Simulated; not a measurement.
# Structure of SiO₂

SiO₂, tetragonal, space group I4/mmm (No. 139), with a = 8.973 Å and c = 5.252 Å. This is the relaxed structure, by PBEsol.

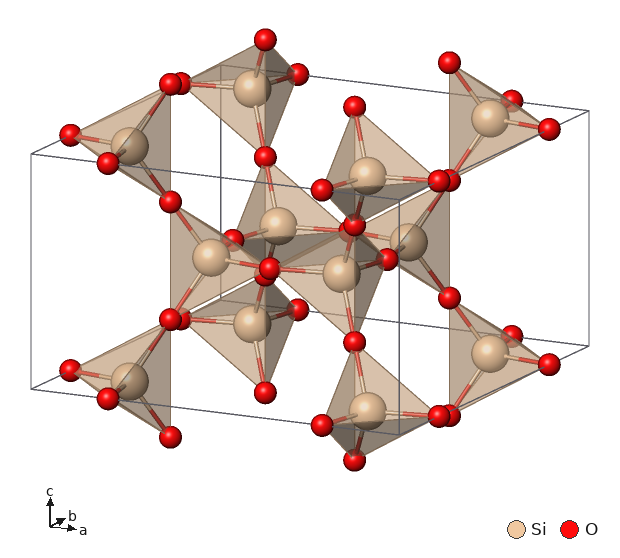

The Si atoms sit inside the shaded polyhedra. The frame is the conventional cell. Atoms beyond the cell are drawn where they complete the neighbours of those inside.

Each Si has four O neighbours, 1.61 Å away, at the corners of a tetrahedron. The SiO₄ tetrahedra share corners with one another. Each O is bound to two Si. Taken together, the bonds run through the whole crystal in three dimensions.

With 8 formula units in a cell of 422.9 Å³ the density is 1.89 g/cm³. This is not the usual form of SiO₂, which has the space group P3₁21.

The run (cell relaxation, PBEsol, SiO2, 12 atoms, k-mesh 4×4×4, cutoff 600 eV) took 15 s on 4 threads of Arm Neoverse V1, shared host.
